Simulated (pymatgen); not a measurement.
# From the angles of a powder pattern to the lattice

The plot shows the powder lines of a cubic crystal, for Mo Kα radiation (0.7107 Å). The first seven lines stand at 2θ = 12.68°, 15.55°, 17.97°, 20.11°, 22.06°, 27.10° and 28.59°. What is the lattice, and how long is the edge of its cell?

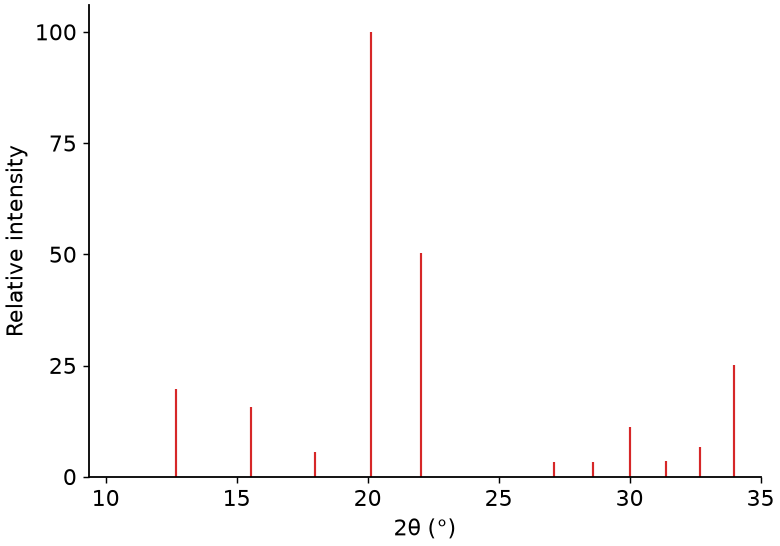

## Working

For a cubic cell sin² θ = λ²(h² + k² + l²)/(4a²), so the values of sin² θ stand to each other as sums of three squares. Divided by the first they become whole only when multiplied by 2:

| 2θ (°) | sin² θ | ratio to the first | × 2 | hkl | a (Å) |
| --- | --- | --- | --- | --- | --- |
| 12.68 | 0.01219 | 1.000 | 2 | 110 | 4.551 |
| 15.55 | 0.01830 | 1.501 | 3 | 111 | 4.550 |
| 17.97 | 0.02439 | 2.000 | 4 | 200 | 4.551 |
| 20.11 | 0.03048 | 2.500 | 5 | 210 | 4.551 |
| 22.06 | 0.03660 | 3.002 | 6 | 211 | 4.550 |
| 27.10 | 0.05489 | 4.502 | 9 | 221 | 4.550 |
| 28.59 | 0.06097 | 5.000 | 10 | 310 | 4.551 |

The sums are 2, 3, 4, 5, 6, 9, 10. Lines such as (210), which mixes even and odd indices and has an odd sum, rule out both face and body centring, so the lattice is primitive. Each line then gives a = λ√(h² + k² + l²)/(2 sin θ); the mean is 4.551 Å. The pattern is a simulation for FeSi, whose cell in it measures 4.551 Å. Lines under 1 % of the strongest are left out.

The run (pymatgen, X-ray powder pattern, FeSi) took 3.1 s on 1 thread of Intel Xeon 6975P-C (Granite Rapids), shared host.
